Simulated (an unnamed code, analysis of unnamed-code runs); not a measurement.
# V_Ta (site 1) in monolayer Ta3SBr7: energy, spin and levels, part 3 of 3

Question: what does V_Ta (site 1) cost in monolayer Ta3SBr7, which spin state does it take, and where do its states lie against the vacuum level? Model: a cell of 44 host atoms with 1 Ta taken out, with vacuum above and below.

unnamed code; plane-wave PAW DFT, PBE; supercells relaxed in a periodic cell with vacuum, the primitive cell and the final single points with the Coulomb interaction cut along the normal.

So far. Step 4 (Band edges against the vacuum level): The band edges were searched for over the zone, on the density of this mesh. The valence top lies 5.12 eV and the conduction bottom 4.25 eV below the vacuum level: a gap of 0.87 eV. Step 5 (Relaxing the neutral defect): With the common shift of the atoms taken out, the largest displacement is 0.48 Å, and the sheet with its defect is 0.28 Å thicker than the perfect one.

## (6) Energies and states on the vacuum scale

Level of this step: plane-wave PAW DFT, PBE, Coulomb cut-off along the normal; single point of a defect in a monolayer on the structure relaxed with PBE (unnamed code).

Single points with the cut-off give energies without the images along the normal, and levels against the vacuum; the images in the plane remain.

The cell differs from the one that the last finished run ended in (c 17.000 → 34.000 Å).

File q0_M1.point.pbe/input.yaml:

```yaml
crystal:
  lattice:
    - [14.306939, -5.8e-07, 0.0]
    - [-7.153469, 12.39089527, 0.0]
    - [0.0, 0.0, 34.0]
  atoms:
    - { symbol: Ta, position: [0.5008045, 0.00031926, 0.49877558] }
    - { symbol: Ta, position: [0.00011369, 0.20047268, 0.50101707] }
[... 2 atom lines left out ...]
    - { symbol: Br, position: [0.40034515, 0.3010519, 0.46654856] }
[... 15 atom lines left out ...]
    - { symbol: Br, position: [0.4072316, 0.56570555, 0.44261183] }
[... 12 atom lines left out ...]
    - { symbol: Ta, position: [0.499167, 0.70391081, 0.49287855] }
    - { symbol: Ta, position: [0.70435725, 0.70390396, 0.49288596] }
    - { symbol: S, position: [0.56287786, 0.62610619, 0.53848894] }
[... 5 atom lines left out ...]
    - { symbol: Br, position: [0.65833201, 0.56579445, 0.44259746] }
    - { symbol: Br, position: [0.89861404, 0.54847882, 0.44847644] }
  periodic: [true, true, false]
basis:
  ecutwfc: 420
  xc_grid: 2
hamiltonian:
  xc: pbe
kpoints:
  mp_grid: { grid: [1, 1, 1] }
magnetization:
  spin_polarized: true
  initial_magnetization: 1
  spin_locking: { lock_magnetization: hard }
scf:
  occupations: { method: fixed }
  max_iter: 60
output:
  forces: true
  eigenvalues: true
  eigenstates: { localisation: true }
  populations: true
  band_densities: [{ bands: [v1, v1] }, { bands: [c1, c1] }]
  write_density: true
  write_potential: true
  volumetric_format: npy
checkpoint:
  write: "../q0_M1.point.pbe.run"
  compress: false
  write_wavefunctions: false
  write_every: 100000
```

The run is started by

```bash
$ dft run input.yaml --threads 4 --pin off --max-ram 10362MiB --backend cpu --events-out ev --progress --plain --runs-dir out
```

Numbers of over 12 decimals in the logs are rounded to 6 here.

Log:

```text
[...]
Crystal: 43 atoms, lattice volume = 6027.376 Å³
Basis set: ecut = 420 eV, 117755 PW (Γ), exchange–correlation on 192×192×480 points (8 copies of the dense FFT grid, shifted against one another)
Bands: 225, of which v1, the nominal top of the filled ones, is band 182 counted from 1 (181 counted from 0)
Symmetry: 1 space group operations
[...]
k-points: 1
[...]
Starting moments: Σ|m| = 1 μB on 43 of 43 sites
[...]
SCF iter   1: F=—  HF=-190837.778149 eV  |F-HF|=—  |Δ(HF+E_count)|=         —  Δρ=7.76e-3 (↑7.73e-3 ↓7.76e-3)  dr2=2.79e1  dr2_m=2.88e-2  M=1.000 μB ∫|m|=1.015 μB  β_m=0.30  ethr=3.10e-3  ⟨swp⟩=7.0  Hψ=2122  notcnv=0  defer=80
[...]
SCF iter  25: F=-190830.971656 eV  HF=-190830.971656 eV  |F-HF|=1.83e-9  |Δ(HF+E_count)|=  3.78e-10  Δρ=9.40e-8 (↑7.02e-8 ↓9.40e-8)  dr2=2.15e-9  dr2_m=2.67e-10  M=1.000 μB ∫|m|=1.208 μB  ethr=2.16e-12  ⟨swp⟩=9.0  Hψ=2623  notcnv=0
SCF 1 converged in 25 iterations: F = -190830.971656 eV  dr2 = 2.15e-9
[...]
WARN: The output density's exchange-correlation potential varies sharply where the density is thin. Do not read a vacuum level from v_tot or v_xc, or from such a field of the output density. [...]
SCF converged after 25 iterations
[...]
Magnetization: 1.0000 μB (182.0000 up, 181.0000 down)
Absolute magnetization: 1.2081 μB (∫|ρ↑−ρ↓|, with the PAW one-centre terms)
[...]
Per-site moments (μB) at R_I (Å): [(0.106008, 0.987764), (0.020842, 1.003663), (0.081348, 1.000328), [... 40 left out ...]
Free energy (F): -190830.971656 eV
[...]
Internal energy: -190830.971656 eV  (E = F + TS)
E sigma→0 (E₀):  -190830.971656 eV
Fermi energy:    -5.021350 (↑ -5.084836, ↓ -5.021350) eV
[...]
--- Forces (eV/Å), atoms counted from 1 ---
  atom   1  Ta    -0.00115910    -0.00573761     0.02568401
  atom   2  Ta    -0.00208171    -0.00945156     0.01823065
  [... 2 atoms left out ...]
  atom   5  Br    -0.00000142    -0.00141999    -0.00981102
  [... 3 atoms left out ...]
  atom   9  Br    -0.00378533    -0.02177795    -0.01586875
  [... 6 atoms left out ...]
  atom  16  Br    -0.00072817     0.00614698    -0.00956332
  [... 4 atoms left out ...]
  atom  21  Br     0.00582699    -0.00340660    -0.01773211
  [... 7 atoms left out ...]
  atom  29  Br     0.00220508    -0.02270614    -0.01613587
  [... 4 atoms left out ...]
  atom  34  Ta     0.01939787     0.00364841     0.03892624
  atom  35  Ta    -0.01351229     0.00688871     0.03593201
  atom  36  S     -0.00267990     0.02362668    -0.02651798
  [... 1 atom left out ...]
  atom  38  Br    -0.00039631     0.00779165    -0.01070378
  [... 3 atoms left out ...]
  atom  42  Br    -0.00944234    -0.00386590    -0.01723727
  [... 1 atom left out ...]
  max |Σ_I F_I| component: 6.72e-6 eV/Å
--- Band table (eV) ---
[...]
° read free of the cell's end (the report's vacuum.weakly_bound_levels)
--- Löwdin populations: 43 sites ---
  site symbol       q [e]    m [muB]
     0     Ta     12.4989     0.2006
     1     Ta     12.5055     0.0402
  [... 2 atoms left out ...]
     4     Br      7.2509     0.0359
  [... 3 atoms left out ...]
     8     Br      7.1899     0.0255
  [... 6 atoms left out ...]
    15     Br      7.1426     0.0015
  [... 4 atoms left out ...]
    20     Br      7.1347     0.0006
  [... 7 atoms left out ...]
    28     Br      7.1904     0.0254
  [... 4 atoms left out ...]
    33     Ta     12.3335     0.0128
    34     Ta     12.3334     0.0129
    35      S      6.1380    -0.0016
  [... 1 atom left out ...]
    37     Br      7.1427     0.0015
  [... 3 atoms left out ...]
    41     Br      7.1348     0.0006
  [... 1 atom left out ...]
  spilling = 0.005808 (of n_electrons = 363.000000)
--- Band densities, each state counted as filled ---
  window                                       electrons  max residual (eV)  cut levels
  bands: [v1, v1]                    1.000000 + 1.000000             2.1e-4           0
  bands: [c1, c1]                    1.000000 + 1.000000             1.9e-4           0
```

It took 4.5 min on 4 threads of Arm Neoverse V1, shared host; peak memory 7.6 GiB.

With the cut-off the largest force on the relaxed structure is 0.046 eV/Å, more than the relaxation left: the change of boundary conditions moves the minimum a little.

From eigenstates.tsv, first k-point; energies on the run's zero. The participation number counts the atoms that a state is spread over, of 43; bands count from 0.

| spin | band | energy (eV) | occupation | participation | largest share on | share |
| --- | --- | --- | --- | --- | --- | --- |
| down | 175 | -5.578 | 1.00 | 4.3 | Ta34 | 0.32 |
| down | 176 | -5.393 | 1.00 | 14.3 | Ta2 | 0.12 |
| down | 177 | -5.319 | 1.00 | 7.0 | Ta13 | 0.24 |
| down | 178 | -5.290 | 1.00 | 10.3 | Ta33 | 0.21 |
| down | 179 | -5.275 | 1.00 | 12.7 | Ta24 | 0.15 |
| down | 180 | -5.021 | 1.00 | 13.0 | Ta1 | 0.12 |
| down | 181 | -4.884 | 0.00 | 15.6 | Ta22 | 0.11 |
| down | 182 | -4.633 | 0.00 | 6.5 | Ta35 | 0.26 |
| down | 183 | -4.339 | 0.00 | 9.1 | Ta34 | 0.22 |
| down | 184 | -4.316 | 0.00 | 9.0 | Ta13 | 0.18 |
| down | 185 | -4.181 | 0.00 | 15.4 | Ta22 | 0.13 |
| up | 176 | -5.433 | 1.00 | 12.7 | Ta2 | 0.14 |
| up | 177 | -5.350 | 1.00 | 9.5 | Ta13 | 0.20 |
| up | 178 | -5.317 | 1.00 | 15.3 | Ta2 | 0.12 |
| up | 179 | -5.303 | 1.00 | 7.7 | Ta33 | 0.25 |
| up | 180 | -5.211 | 1.00 | 13.2 | Ta22 | 0.13 |
| up | 181 | -5.085 | 1.00 | 15.1 | Ta1 | 0.12 |
| up | 182 | -4.663 | 0.00 | 5.6 | Ta35 | 0.28 |
| up | 183 | -4.391 | 0.00 | 14.3 | Ta34 | 0.14 |
| up | 184 | -4.343 | 0.00 | 14.6 | Ta33 | 0.13 |
| up | 185 | -4.244 | 0.00 | 17.7 | Ta13 | 0.10 |
| up | 186 | -4.206 | 0.00 | 11.2 | Ta34 | 0.19 |

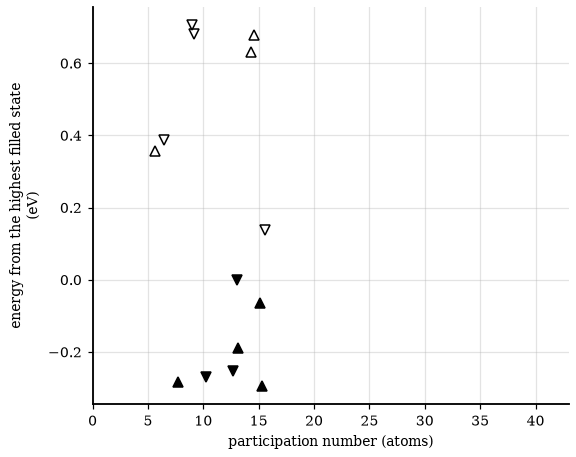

States next to the filling edge at the first k-point: energy against spread. Filled marks are occupied, open marks empty; triangles up and down are the spins.

Under PBE at the zone centre alone, the highest filled state is spin down, spread over 13 of 43 atoms, and the lowest empty one, 0.14 eV above it, is spin down, spread over 16 of 43 atoms.

Valence electrons by atom (Löwdin), nearest atoms first, with the excess over far atoms of the same element, which can also hold differences between inequivalent host sites (the log counts sites from 0):

| atom | distance from the centre (Å) | electrons | excess |
| --- | --- | --- | --- |
| S36 | 2.05 | 6.138 | 0.024 |
| Br5 | 2.70 | 7.251 | 0.140 |
| Br42 | 2.77 | 7.135 | 0.024 |
| Br21 | 2.77 | 7.135 | 0.024 |
| Ta35 | 2.94 | 12.333 | -0.169 |
| Ta34 | 2.94 | 12.333 | -0.169 |
| Br29 | 3.12 | 7.190 | 0.079 |
| Br9 | 3.12 | 7.190 | 0.079 |

The largest moments in the atoms' spheres: Ta22 0.11, Ta1 0.11, Ta3 0.08, Ta23 0.08, Br5 0.02, Ta2 0.02 μB.

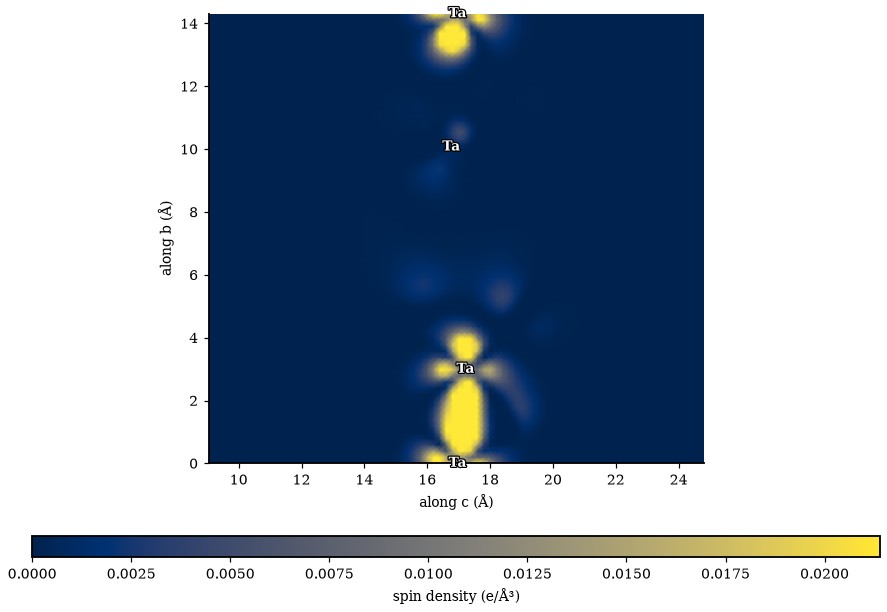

Spin density in the cb plane at fractional x = 0.500, through the centre, with atoms of Ta within 0.45 Å of it. The far vacuum is left out of the map.

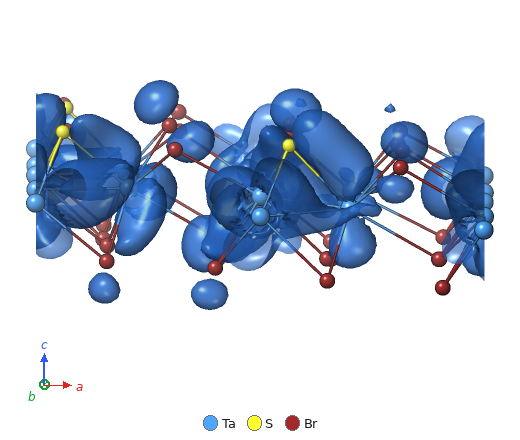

Surface of spin density = 0.0034 e/Å³, which holds about 70 % of the integral of its size.

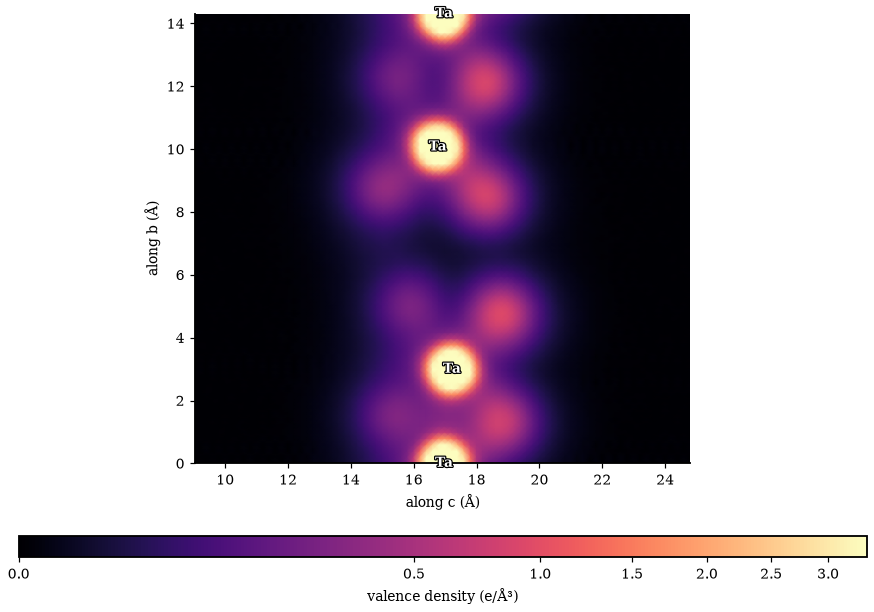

Valence density in the cb plane at fractional x = 0.500, through the centre, with atoms of Ta within 0.45 Å of it. It is the smooth field of the valence electrons, not physical close to the nuclei. The colour scale is stretched toward low values. The far vacuum is left out of the map.

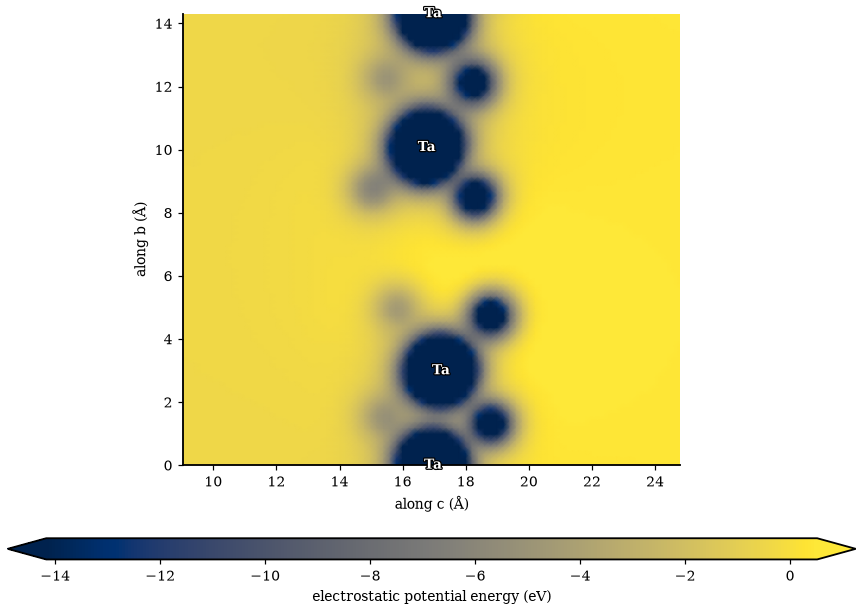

Electrostatic potential energy in the cb plane at fractional x = 0.500, through the centre, with atoms of Ta within 0.45 Å of it. With pseudopotentials it is smooth inside the atoms' cores, unlike the true potential. The far vacuum is left out of the map.

Formation energy from total energies, with Ta (bcc) as references:

```
total moment (μB)  formation energy (eV)
                1                   1.74
```

## (7) Summary of results

```yaml
valence_top_of_the_perfect_sheet_below_vacuum: 5.12 eV
gap_of_the_perfect_sheet_pbe: 0.87 eV
largest_displacement_common_shift_taken_out: 0.48 Å
atoms_nearest_to_the_centre: S 2.05, Br 2.70, Br 2.77, Br 2.77, Ta 2.94, Ta 2.94 Å
formation_energy_elements_as_references_pbe: 1.74 eV
moment_of_the_lowest_state_among_those_obtained: 1 μB
```

Under PBE the neutral defect costs 1.74 eV against the perfect sheet and the elements' reference phases, with the moment held at 1 μB, the only one obtained. Not obtained: single point, charge 0, HSE06 at 1 μB (time limit). What this leaves open: the images lie 14.3 Å apart in the plane; semilocal functionals make the gap too small and spread bound carriers; Kohn–Sham levels are not transition levels, and excitons, strong in sheets, are left out; spin–orbit coupling, which matters for the heavy atoms here, is left out; a free-standing sheet, no substrate.

[Logs are printed without paths, hosts, clocks, repeated set-up lines and the standing remarks that a program may print on its own settings, such as how far it seeks lower states.]

[Hosts, paths, dates, database ids (printed as entryN), source tags and the programs' standing remarks are cut or masked in the printed files.]

[Maps of the electrostatic potential energy from the unnamed code leave out the sawtooth potential of an applied field or a dipole correction, so their vacuum need not be flat.]
